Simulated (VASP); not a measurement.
# The crystal structure of TiNi

TiNi (space group P2₁/m, No. 11), a = 2.900 Å, b = 3.975 Å, c = 4.685 Å and β = 101.1°. This is the relaxed structure, by PBEsol in VASP.

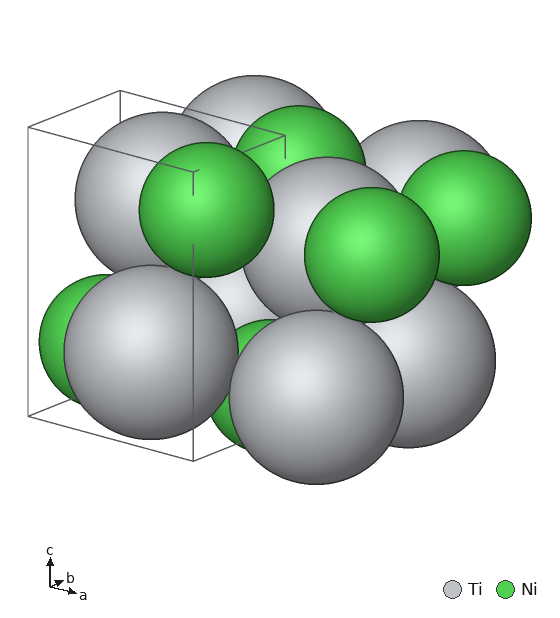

Balls are drawn so that nearest neighbours touch.

Each Ti has eight Ti and seven Ni neighbours, 2.49–3.39 Å away. Each Ni has seven Ti neighbours, 2.49–2.58 Å away.

With 2 formula units in a cell of 53.0 Å³ the density is 6.68 g/cm³.

Run time: 22 min on 8 MPI ranks of AMD EPYC 9R45 (Zen 5), shared host (VASP, cell relaxation, PBEsol, spin-polarised, TiNi, 4 atoms, k-mesh 12×10×8, cutoff 450 eV).
